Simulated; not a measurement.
# VIr₃: valence photoemission at five photon energies

VIr₃ in the cubic space group Pm3̄m, a = 3.812 Å. Calculated with the r²SCAN functional (a plane-wave cutoff of 500 eV and 10 × 10 × 10 k-points); the density of states was taken on 12 × 12 × 12 k-points. Each shell's density of states is weighted with its atomic cross section and its angular factor (unpolarised light, analyser at 45°) and broadened (Gaussian of 0.45 eV, Lorentzian of 0.2 eV growing by 0.03 eV per eV of depth).

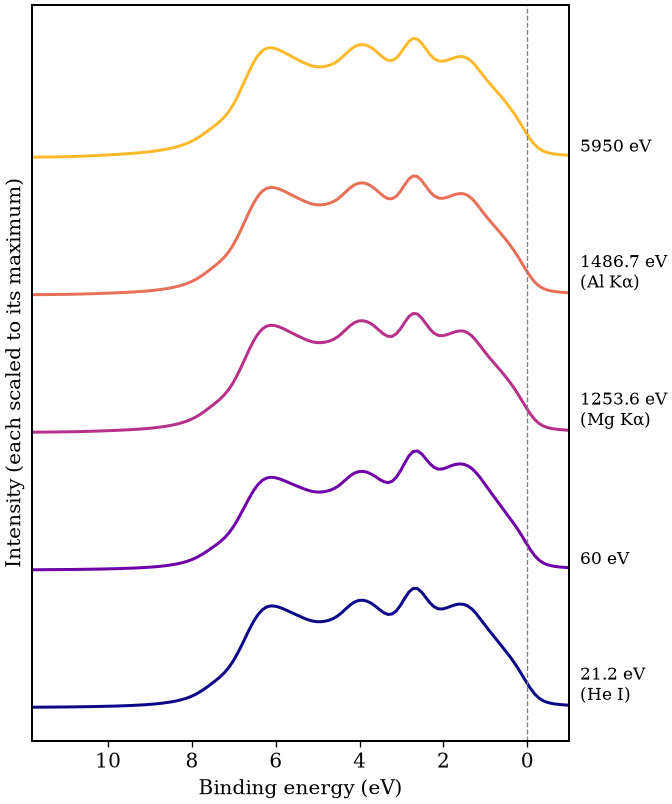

Shares of the plotted intensity:

| photon energy | Ir 5d (%) | V 3d (%) |
| --- | --- | --- |
| 21.2 eV (He I) | 92 | 7 |
| 60 eV | 81 | 19 |
| 1253.6 eV (Mg Kα) | 97 | 2 |
| 1486.7 eV (Al Kα) | 97 | 1 |
| 5950 eV | 96 | 0 |

Measured spectra hold satellites and a background too, and their peaks are shifted by self-energy effects. Spin–orbit coupling is left out; with Ir it would split and shift some states.

Cost of the run (SCF, states at listed k-points, bands and DOS, r2SCAN, spin-polarised, VIr3, 4 atoms, k-mesh 10×10×10, cutoff 500 eV, dense mesh 12×12×12): 1.9 min of wall time on 2 threads of Arm Neoverse N1, shared host.
